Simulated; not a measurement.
# Cu₃N: X-ray emission and the states behind it

Cu₃N, cubic, space group Pm3̄m (No. 221); a = 3.807 Å. A PBEsol+U calculation by the program (a plane-wave cutoff of 420 eV and 8 × 8 × 8 k-points); the density of states was taken on 12 × 12 × 12 k-points. An effective U acts on Cu d (6 eV). Each emission line was made from the density of states around the emitting atom, broadened by 0.3 eV (Gaussian, full width), by the core hole's lifetime and by 0.08 eV more for each eV of depth, for the lifetime of the hole that is left in the band, without transition matrix elements; energies count from the valence-band top, not from the core level.

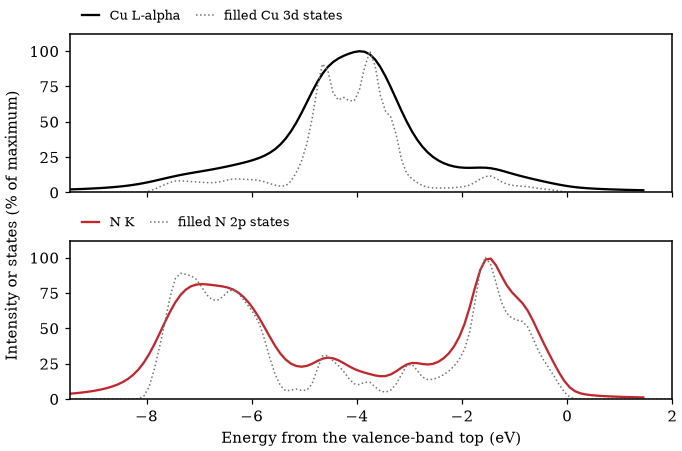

Maxima of at least 15 % of a line's height: Cu L-alpha at −3.9 eV; N K at −7.0 eV (81 %), −4.5 eV (29 %), −2.9 eV (26 %) and −1.5 eV (100 %). Each line shows only some of the states around its own atom: Cu L-alpha the d states of Cu; N K the p states of N.

Cost of the run (SCF, bands and DOS, PBEsol+U, spin-polarised, Cu3N, 4 atoms, k-mesh 8×8×8, cutoff 420 eV, dense mesh 12×12×12): 41 s of wall time on 2 threads of Arm Neoverse V2, shared host.
